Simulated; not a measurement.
Geometry relaxation, with input and output: Cd

The run: geometry relaxation of Cd (P6₃/mmc, 2 atoms in the cell). Method and program: DFT PBEsol, scalar-relativistic, plane waves, PAW, no spin polarisation.

The structure derives from an entry of the Crystallography Open Database. It belongs to a series of runs on one base structure; here: film's bulk on the substrate's plane, third vector and atoms relaxed. Figures and captions count atoms from 1; the log counts them from 0 in places.

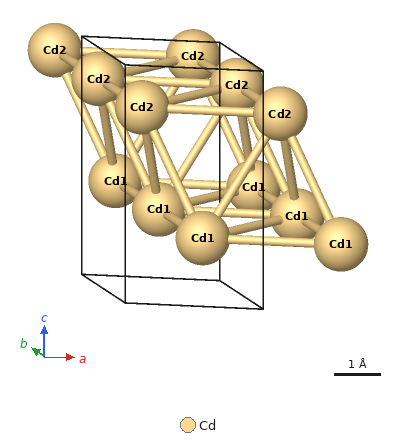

Figure 1. The structure as given in the input (ball-and-stick view of the cell of the calculation, repeated 2 × 3 × 1, seen slightly off an axis; atoms are numbered from 1 in the order of the input). An atom can appear more than once, as a periodic image. Near neighbours in the periodic cell (some may lie outside the picture): Cd has 12 Cd at 3.08 to 3.20 Å.

Input file:
```yaml
crystal:
  lattice:
    - [3.0806203186, 0.0, 0.0]
    - [-1.5403101593, 2.6678954553, 0.0]
    - [0.0, 0.0, 5.3135466929]
  atoms:
    - { symbol: Cd, position: [0.6666666667, 0.3333333333, 0.25] }
    - { symbol: Cd, position: [0.3333333333, 0.6666666667, 0.75] }
basis:
  ecutwfc: 420
kpoints:
  mp_grid: { grid: [12, 12, 7] }
hamiltonian:
  xc: pbesol
scf:
  occupations: { method: gaussian, width: 0.1 }
output:
  forces: true
  stress: true
  eigenvalues: true
  write_density: true
  write_potential: true
  elf: true
  volumetric_format: npy
relax:
  adjacent_minimum: "off"
  f_tol: 0.01
  max_steps: 50
  cell: { fix: [a, b, gamma], stress_tol: 0.1 }
```

Machine: 4 threads of Intel Xeon @ 2.50GHz (Skylake/Cascade Lake), 32 GiB of memory available, shared host.

Launched with:
```bash
dft run input.yaml --threads 4 --pin off --max-ram 10240MiB --backend cpu --events-out ev --progress --plain --runs-dir out
```

Output:
```
Engine: dft, x86_64-unknown-linux-gnu
Pseudopotentials: kind: paw
Pseudopotential: Cd, paw, valence charge 20, recommended cutoff 420 eV (normal), Cd.paw
Functional definition: PBEsol
  exchange = pbesol_x
  correlation = pbesol_c
Crystal: 2 atoms, lattice volume = 43.671 Å³
Basis set: ecut = 420 eV, 845 PW (Γ), exchange–correlation on 48×48×72 points (8 copies of the dense FFT grid, shifted against one another)
Bands: 24, of which v1, the nominal top of the filled ones, is band 20 counted from 1 (19 counted from 0)
Symmetry: 24 space group operations
Space group: P63/mmc (ITA 194), of the structure as read, at distance tolerance 3.5e-5 Å
k-points: 76 of 1008
Non-local potential: Cd, projectors of the file, l = 0: 3, l = 1: 2, l = 2: 2, l = 3: 1
PAW form: soft (Blöchl's): semilocal exchange-correlation on the pseudo side does not see the compensation charge
PAW frozen core: Cd, regenerated for the run's functional, and the local potential with it (the file was generated under x = pbe(κ = 0.804, μ = 0.2195149727645171), c = pbe(β = 0.06672455060314922))
PAW one-centre angular grid: Cd, 590 points (default); XC on 64 Gauss nodes
Initial density: superposition of atomic densities (neutral atoms: chi_scale 0, normalization atom), corrected by the library's trained network
Initial wavefunctions: pseudopotential atomic-orbital guess
Functional: x = pbesol(κ = 0.804, μ = 0.12345679012345678), c = pbesol(β = 0.046)
SCF iter   1: F=—  HF=-16368.079503 eV  |F-HF|=—  |Δ(HF+E_count)|=         —  Δρ=5.75e-3  dr2=1.22e-2  ethr=1.77e-3  ⟨swp⟩=5.6  Hψ=7007  notcnv=0
preconditioner: auto → Kerker (q_TF=auto, 2.689 Å⁻¹)  [metal: Δε(μ)=0.063 eV  Ē_g=12.935 eV  σ=0.100 eV  W_gap=0.33  n_scr=22 (ndim 8)  ℏωp=27.5 eV  f_vac=0.000  D(μ)=1.14/eV (n_scr^D=2)]
SCF iter   2: F=—  HF=-16368.076240 eV  |F-HF|=—  |Δ(HF+E_count)|=   3.26e-3  Δρ=1.70e-3  dr2=1.30e-3  ethr=3.04e-5  ⟨swp⟩=2.5  Hψ=3498  notcnv=0
SCF iter   3: F=—  HF=-16368.075810 eV  |F-HF|=—  |Δ(HF+E_count)|=   4.31e-4  Δρ=5.72e-4  dr2=1.03e-4  ethr=3.25e-6  ⟨swp⟩=2.0  Hψ=2551  notcnv=0
SCF iter   4: F=—  HF=-16368.075782 eV  |F-HF|=—  |Δ(HF+E_count)|=   2.74e-5  Δρ=1.00e-4  dr2=2.90e-6  ethr=2.59e-7  ⟨swp⟩=2.4  Hψ=3012  notcnv=0
SCF iter   5: F=—  HF=-16368.075788 eV  |F-HF|=—  |Δ(HF+E_count)|=   5.35e-6  Δρ=1.96e-5  dr2=1.78e-7  ethr=7.24e-9  ⟨swp⟩=1.6  Hψ=2614  notcnv=0
SCF iter   6: F=-16368.075788 eV  HF=-16368.075788 eV  |F-HF|=4.18e-11  |Δ(HF+E_count)|=   1.15e-8  Δρ=3.55e-6  dr2=5.31e-9  ethr=2.50e-10  ⟨swp⟩=6.6  Hψ=9242  notcnv=0
SCF 1 converged in 6 iterations: F = -16368.075788 eV  dr2 = 5.31e-9
  greatest PAW one-centre occupation: 1.000 electrons in one spin orbital (limit 2), on the Cd atom at site 1 (counted from 0), in its partial waves of l = 0
relax step   1: F+E_penalty+E_count = -16368.07578758 eV  Δ(F+E_penalty+E_count) = +0.000e0 eV  max|allowed force component| = 7.401e-17 eV/Å  Δτ_max = 0.0000 Å  P = -2.488 GPa  Ω = 43.671 Å³  fix = [a, b, gamma]  reactions: a -2.835, b -2.835 GPa  (6 SCF iters, dr2 threshold 1.00e-7 eV, accepted)
Crystal: 2 atoms, lattice volume = 42.920 Å³
Initial density: handed on by an earlier stage of this run
Initial wavefunctions: those handed on with the density
iter 1 solved again at ethr=1.21e-6 eV; its pass at ethr=3.10e-3 eV (dr2=4.82e-4 eV) is discarded
SCF iter   1: F=—  HF=-16368.083695 eV  |F-HF|=—  |Δ(HF+E_count)|=         —  Δρ=1.00e-3  dr2=4.79e-4  ethr=1.21e-6  ⟨swp⟩=2.1  Hψ=9788  notcnv=0
preconditioner: auto → Kerker (q_TF=auto, 2.696 Å⁻¹)  [metal: Δε(μ)=0.049 eV  Ē_g=13.083 eV  σ=0.100 eV  W_gap=0.27  n_scr=22 (ndim 8)  ℏωp=27.8 eV  f_vac=0.000  D(μ)=1.23/eV (n_scr^D=2)]
SCF iter   2: F=—  HF=-16368.083577 eV  |F-HF|=—  |Δ(HF+E_count)|=   1.17e-4  Δρ=4.70e-4  dr2=1.16e-4  ethr=1.20e-6  ⟨swp⟩=2.5  Hψ=2613  notcnv=0
SCF iter   3: F=—  HF=-16368.083552 eV  |F-HF|=—  |Δ(HF+E_count)|=   2.56e-5  Δρ=1.69e-4  dr2=1.31e-5  ethr=2.89e-7  ⟨swp⟩=2.3  Hψ=2438  notcnv=0
SCF iter   4: F=—  HF=-16368.083550 eV  |F-HF|=—  |Δ(HF+E_count)|=   1.36e-6  Δρ=4.28e-5  dr2=5.64e-7  ethr=3.27e-8  ⟨swp⟩=2.0  Hψ=2454  notcnv=0
SCF iter   5: F=-16368.083550 eV  HF=-16368.083550 eV  |F-HF|=5.43e-9  |Δ(HF+E_count)|=   4.01e-8  Δρ=8.26e-6  dr2=2.45e-8  ethr=5.00e-10  ⟨swp⟩=8.3  Hψ=11136  notcnv=0
SCF 2 converged in 5 iterations: F = -16368.083550 eV  dr2 = 2.45e-8
relax step   2: F+E_penalty+E_count = -16368.08355013 eV  Δ(F+E_penalty+E_count) = -7.763e-3 eV  max|allowed force component| = 1.480e-16 eV/Å  Δτ_max = 0.0000 Å  P = -1.786 GPa  Ω = 42.920 Å³  energy of the carried Pulay correction = +1.772e-4 eV  fix = [a, b, gamma]  reactions: a -2.022, b -2.022 GPa  (5 SCF iters, dr2 threshold 2.00e-7 eV, accepted)
Crystal: 2 atoms, lattice volume = 40.853 Å³
Basis set: ecut = 420 eV, 785 PW (Γ), exchange–correlation on 48×48×72 points (8 copies of the dense FFT grid, shifted against one another)
iter 1 solved again at ethr=1.16e-5 eV; its pass at ethr=3.10e-3 eV (dr2=4.64e-3 eV) is discarded
SCF iter   1: F=—  HF=-16368.097817 eV  |F-HF|=—  |Δ(HF+E_count)|=         —  Δρ=3.32e-3  dr2=4.89e-3  ethr=1.16e-5  ⟨swp⟩=2.0  Hψ=10027  notcnv=0
preconditioner: auto → Kerker (q_TF=auto, 2.719 Å⁻¹)  [metal: Δε(μ)=0.054 eV  Ē_g=13.319 eV  σ=0.100 eV  W_gap=0.29  n_scr=22 (ndim 8)  ℏωp=28.5 eV  f_vac=0.000  D(μ)=0.69/eV (n_scr^D=2)]
SCF iter   2: F=—  HF=-16368.096709 eV  |F-HF|=—  |Δ(HF+E_count)|=   1.11e-3  Δρ=1.66e-3  dr2=1.30e-3  ethr=1.16e-5  ⟨swp⟩=2.4  Hψ=2575  notcnv=0
SCF iter   3: F=—  HF=-16368.096391 eV  |F-HF|=—  |Δ(HF+E_count)|=   3.18e-4  Δρ=5.72e-4  dr2=1.47e-4  ethr=3.26e-6  ⟨swp⟩=2.2  Hψ=2522  notcnv=0
SCF iter   4: F=—  HF=-16368.096375 eV  |F-HF|=—  |Δ(HF+E_count)|=   1.60e-5  Δρ=1.43e-4  dr2=7.18e-6  ethr=3.68e-7  ⟨swp⟩=2.1  Hψ=2403  notcnv=0
SCF iter   5: F=—  HF=-16368.096374 eV  |F-HF|=—  |Δ(HF+E_count)|=   1.36e-6  Δρ=3.12e-5  dr2=2.74e-7  ethr=1.80e-8  ⟨swp⟩=2.0  Hψ=2735  notcnv=0
SCF iter   6: F=-16368.096374 eV  HF=-16368.096374 eV  |F-HF|=2.70e-9  |Δ(HF+E_count)|=   2.22e-8  Δρ=4.32e-6  dr2=7.97e-9  ethr=5.00e-10  ⟨swp⟩=7.9  Hψ=11091  notcnv=0
SCF 3 converged in 6 iterations: F = -16368.096374 eV  dr2 = 7.97e-9
relax step   3: F+E_penalty+E_count = -16368.09637377 eV  Δ(F+E_penalty+E_count) = -1.282e-2 eV  max|allowed force component| = 9.252e-18 eV/Å  Δτ_max = 0.0000 Å  P = +0.710 GPa  Ω = 40.853 Å³  energy of the carried Pulay correction = +6.821e-4 eV  fix = [a, b, gamma]  reactions: a +1.088, b +1.088 GPa  (6 SCF iters, dr2 threshold 2.00e-7 eV, accepted)
Initial wavefunctions: pseudopotential atomic-orbital guess (no wavefunctions were taken with the density)
iter 1 solved again at ethr=4.62e-9 eV; its pass at ethr=3.10e-3 eV (dr2=1.85e-6 eV) is discarded
SCF iter   1: F=—  HF=-16368.095659 eV  |F-HF|=—  |Δ(HF+E_count)|=         —  Δρ=1.65e-4  dr2=1.77e-6  ethr=4.62e-9  ⟨swp⟩=3.3  Hψ=11972  notcnv=0
preconditioner: auto → Kerker (q_TF=auto, 2.719 Å⁻¹)  [metal: Δε(μ)=0.065 eV  Ē_g=13.360 eV  σ=0.100 eV  W_gap=0.34  n_scr=22 (ndim 8)  ℏωp=28.5 eV  f_vac=0.000  D(μ)=0.69/eV (n_scr^D=2)]
SCF iter   2: F=—  HF=-16368.095672 eV  |F-HF|=—  |Δ(HF+E_count)|=   1.33e-5  Δρ=8.18e-5  dr2=4.44e-7  ethr=4.42e-9  ⟨swp⟩=2.3  Hψ=3139  notcnv=0
SCF iter   3: F=—  HF=-16368.095673 eV  |F-HF|=—  |Δ(HF+E_count)|=   3.37e-7  Δρ=1.93e-5  dr2=3.26e-8  ethr=1.11e-9  ⟨swp⟩=2.3  Hψ=3316  notcnv=0
SCF iter   4: F=—  HF=-16368.095673 eV  |F-HF|=—  |Δ(HF+E_count)|=   1.56e-8  Δρ=1.45e-6  dr2=2.71e-10  ethr=8.16e-11  ⟨swp⟩=2.1  Hψ=2720  notcnv=0
SCF iter   5: F=-16368.095673 eV  HF=-16368.095673 eV  |F-HF|=1.82e-12  |Δ(HF+E_count)|=  3.57e-10  Δρ=1.62e-7  dr2=7.06e-12  ethr=1.00e-12  ⟨swp⟩=5.0  Hψ=7605  notcnv=0
SCF 4 converged in 5 iterations: F = -16368.095673 eV  dr2 = 7.06e-12
relax step   4: F+E_penalty+E_count = -16368.09567277 eV  Δ(F+E_penalty+E_count) = +7.010e-4 eV  max|allowed force component| = 0.000e0 eV/Å  Δτ_max = 0.0000 Å  P = +0.709 GPa  Ω = 40.853 Å³  fix = [a, b, gamma]  reactions: a +1.090, b +1.090 GPa  stress off target by 5.23e-2 GPa on what of the cell is left free  SCF on the basis re-selected at this cell (its energy is not comparable with the rows above)  (5 SCF iters)
```

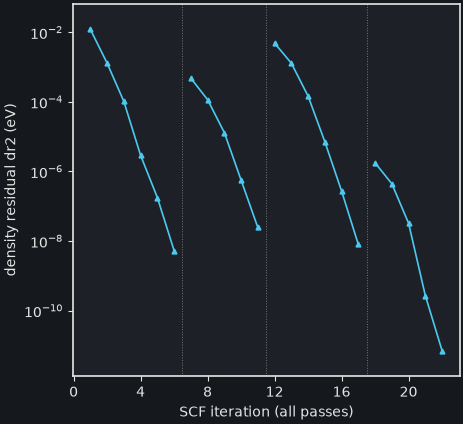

Figure 2. Convergence of the self-consistent field: density residual dr2 against the SCF iteration. The dotted lines part the SCF passes of the relaxation: geometry steps, rejected trials and re-solves on a re-selected basis. The passes take 6, 5, 6 and 5 iterations.

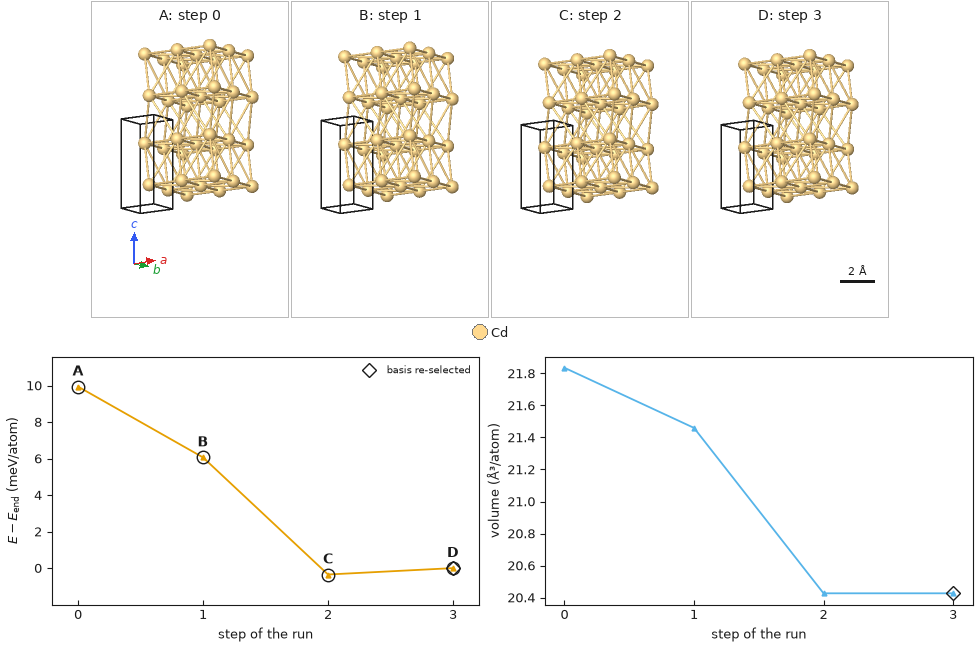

Figure 3. Frames of the relaxation (ball-and-stick view of the cell of the calculation, repeated 3 × 3 × 2, seen at an oblique angle) above the curves, on which the letters mark them (the first geometry is step 0 here and step 1 in the log).

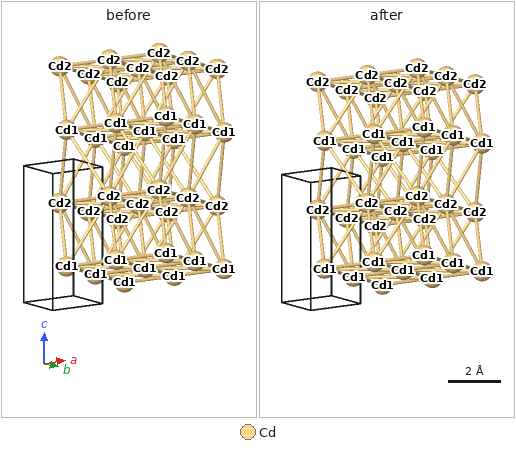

Figure 4. Before (left) and after (right) the relaxation, at one scale (ball-and-stick view of the cell of the calculation, repeated 3 × 3 × 2, seen at an oblique angle). No atom moves by more than 0.005 Å relative to the cell. Cell: a = b stay at 3.081 Å, c 5.314 → 4.971 Å (−6.5 %). Volume −6.5 %. Among the contacts that change: Cd1–Cd2 3.197 → 3.056 Å. The space group stays P6_3/mmc (No. 194). Over 2 geometry steps the energy falls by 10.3 meV per atom. All forces vanish by symmetry, so only the cell relaxes. Pressure: −2.49 GPa at the start and 0.71 GPa at the end. A last SCF at the same geometry on a re-selected plane-wave basis shifts the energy by +0.4 meV per atom. (Atoms are counted from 1 in the order of the input.)

```
basis re-selected at this cell: Δ(F+E_penalty+E_count) = +7.010e-4 eV, ΔP = -0.000 GPa vs the last step (what re-selecting the basis moved, of the pressure what is left beyond the Pulay correction that the steps carried, after the strain that the cell walked since its last selection, with what the two solves' SCF thresholds leave and, on support functions, any second-order correction that the steps lacked; it is no measure of the basis error at this ecutwfc). This SCF's stress stands 5.23e-2 GPa from its target on what of the cell is left free (relax.cell.stress_tol is 1.00e-1 GPa) and its largest allowed force component is 0.00e0 eV/Å (relax.f_tol is 1.00e-2 eV/Å): within both
SCF converged after 5 iterations
Free energy (F): -16368.095673 eV
Harris-Foulkes:  -16368.095673 eV  (|F-HF|=1.82e-12)
Internal energy: -16368.092226 eV  (E = F + TS)
E sigma→0 (E₀):  -16368.093949 eV
Entropy (-TS):   -0.003447 eV (-1.723 meV/atom)
Fermi energy:    15.669138 eV
--- Per-component energies (eV) ---
  E_band       = -753.726254
  E_kinetic    = 1010.190218
  E_local      = -5657.921959  (includes V_loc(G=0)·N_el)
  E_nonlocal   = 70.366598
  E_hartree    = 2671.233161
  E_xc         = -352.256679
  E_vxc        = -443.883853  (∫ρ·V_xc dr)
  E_paw        = -8024.955735  (= ΣΔE_a)
  E_vpaw       = -1074.943666  (= ΣTr[D̂ρ^β])
  E_aug_tail   = 0.000023  (compensation charges beyond the density's cutoff)
  E_ewald      = -6085.431773
  E_core_change = 0.683919  (= ΣΔE_core)
  E_smearing   = -0.003447  (= −TS)
  E_closure    = 0.000000  (closes the sum)
  Σ components = -16368.095673   (vs F -16368.095673, Δ=0.00e0)
--- Forces (eV/Å), atoms counted from 1 ---
  atom   1  Cd     0.00000000    -0.00000000     0.00000000
  atom   2  Cd     0.00000000    -0.00000000     0.00000000
  max |Σ_I F_I| component: 1.85e-17 eV/Å
--- Stress (GPa, compression-positive) ---
        1.090162       0.000000       0.000000
        0.000000       1.090162       0.000000
        0.000000       0.000000      -0.052315
  P = ⅓ Tr σ = 0.7093 GPa (7.093 kbar)
--- Band table (eV; the first three rows and the last of 76) ---
  k-point 0: bands = ["-87.4358", "-87.4318", "-48.5437", "-48.4976", "-48.4976", "-48.4946", "-48.4894", "-48.4894", "5.6602", "6.2073", "6.2975", "6.3363", "6.3363", "6.4518", "6.4518", "6.5944", "6.5944", "7.1651", "7.1651", "12.9822", "14.4702", "28.2691", "28.2691", "28.2712"]
  k-point 1: bands = ["-87.4356", "-87.4320", "-48.5412", "-48.4972", "-48.4972", "-48.4970", "-48.4898", "-48.4898", "5.6908", "6.2638", "6.3067", "6.3067", "6.3670", "6.4291", "6.4291", "6.6584", "6.6584", "7.1546", "7.1546", "11.6673", "16.0305", "28.2030", "28.3785", "28.3785"]
  k-point 2: bands = ["-87.4351", "-87.4325", "-48.5344", "-48.5038", "-48.4961", "-48.4961", "-48.4910", "-48.4910", "5.7772", "6.1740", "6.2729", "6.2729", "6.3737", "6.3737", "6.7888", "6.7888", "6.8398", "7.1164", "7.1164", "10.0665", "18.3635", "26.4137", "28.3116", "28.6960"]
  k-point 75: bands = ["-87.4311", "-87.4311", "-48.5299", "-48.5299", "-48.5191", "-48.5159", "-48.5028", "-48.5028", "5.9444", "5.9444", "6.1583", "6.3506", "6.5283", "6.5283", "6.6936", "6.7277", "7.1834", "7.1834", "15.7359", "15.7359", "16.6917", "16.9057", "16.9057", "17.6990"]
--- Relaxed structure (3 steps of the walk, 3 accepted, 1 SCFs on fresh bases) ---
  F+E_penalty+E_count = -16368.09567277 eV   max|allowed force component| = 0.000e0 eV/Å   (the final SCF, on the basis selected at the relaxed cell)
  cell:  # Å, volume = 40.8531 Å³
    - [3.080620318587234, -6.030213212628279e-98, 0.0]
    - [-1.540310159293617, 2.6678954553110557, 0.0]
    - [0.0, 0.0, 4.970709962160158]
  atoms:
    - { symbol: Cd, position: [0.6666666666666666, 0.3333333333333333, 0.24999999999999997] }
    - { symbol: Cd, position: [0.3333333333333333, 0.6666666666666666, 0.7499999999999999] }
```

Trajectory as extended XYZ (Å, eV, eV/Å), 4 frames, from step=1 to step=4:
```
2
Lattice="3.0806 0.0000 0.0000 -1.5403 2.6679 0.0000 0.0000 0.0000 5.3135" Properties=species:S:1:pos:R:3:forces:R:3 step=1 energy=-16368.07579 pressure_GPa=-2.49
Cd    1.5403    0.8893    1.3284    0.0000   0.0000   0.0000
Cd    0.0000    1.7786    3.9852    0.0000   0.0000   0.0000
2
Lattice="3.0806 0.0000 0.0000 -1.5403 2.6679 0.0000 0.0000 0.0000 5.2222" Properties=species:S:1:pos:R:3:forces:R:3 step=2 energy=-16368.08355 pressure_GPa=-1.79
Cd    1.5403    0.8893    1.3055    0.0000   0.0000   0.0000
Cd    0.0000    1.7786    3.9166    0.0000   0.0000   0.0000
2
Lattice="3.0806 0.0000 0.0000 -1.5403 2.6679 0.0000 0.0000 0.0000 4.9707" Properties=species:S:1:pos:R:3:forces:R:3 step=3 energy=-16368.09637 pressure_GPa=0.71
Cd    1.5403    0.8893    1.2427    0.0000   0.0000   0.0000
Cd    0.0000    1.7786    3.7280    0.0000   0.0000   0.0000
2
Lattice="3.0806 0.0000 0.0000 -1.5403 2.6679 0.0000 0.0000 0.0000 4.9707" Properties=species:S:1:pos:R:3:forces:R:3 step=4 energy=-16368.09567 pressure_GPa=0.71
Cd    1.5403    0.8893    1.2427    0.0000   0.0000   0.0000
Cd    0.0000    1.7786    3.7280    0.0000   0.0000   0.0000
```

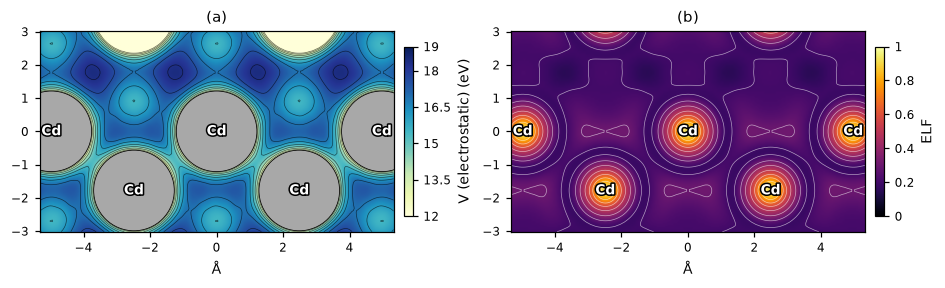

Figure 5. (a) electrostatic potential energy of an electron; (b) ELF on the (110) plane of the conventional cell. Grey discs, where drawn, cover atomic cores. Cd–Cd (3.06 Å): the ELF is about 0.20 at the midpoint; no localised pair between them. The strong features right at Cd lie inside the PAW spheres (semicore, d or f shells) and say nothing about bonding. Outside the cores the potential energy rises away from the atoms and is highest about 2.1 Å from the nearest atoms; outside the discs it spans about 6 eV, and its zero is arbitrary. The fields are those of the smooth PAW valence density.

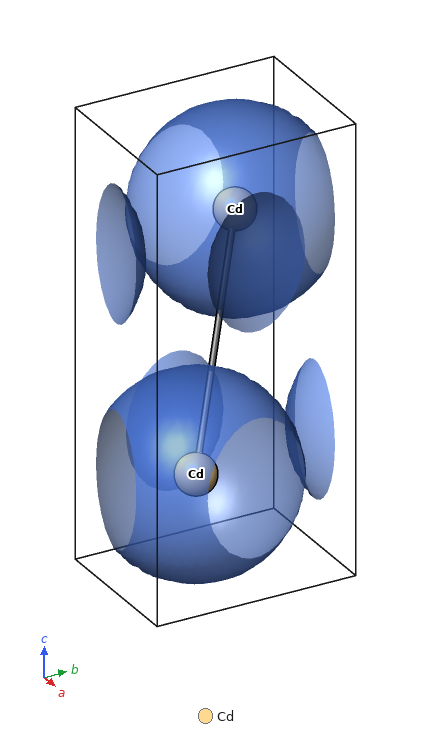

Figure 6. Isosurface of the valence pseudo-density at 0.3 e/Å³ (blue), seen slightly off an axis. Sticks mark near contacts. The outline is the cell set on symmetry axes. At this value the density breaks into separate islands; it holds about 90 % of the electrons treated as valence (semicore included). It is pinched off along the Cd–Cd (3.06 Å) contacts. On the grid the lowest density along these lines, outside the cores, is 0.17 e/Å³ (Cd–Cd, 3.06 Å).

Results in brief:

- outcome: converged
- space group (tolerance 0.01 Å): P6₃/mmc (194)
- electrons treated: 40
- free energy: −16368.0957 eV
- Fermi energy: 15.669 eV
- gap on the k-point mesh: none (metallic)
- pressure: 0.71 GPa
- final volume: 40.85 Å³
- largest force (length of the vector) at the end: under 0.001 eV/Å
- final cell: a = 3.081 Å, b = 3.081 Å, c = 4.971 Å, α = 90.00°, β = 90.00°, γ = 120.00°
- wall time: 4 s (CPU time 14 s)
- peak memory: 0.42 GiB
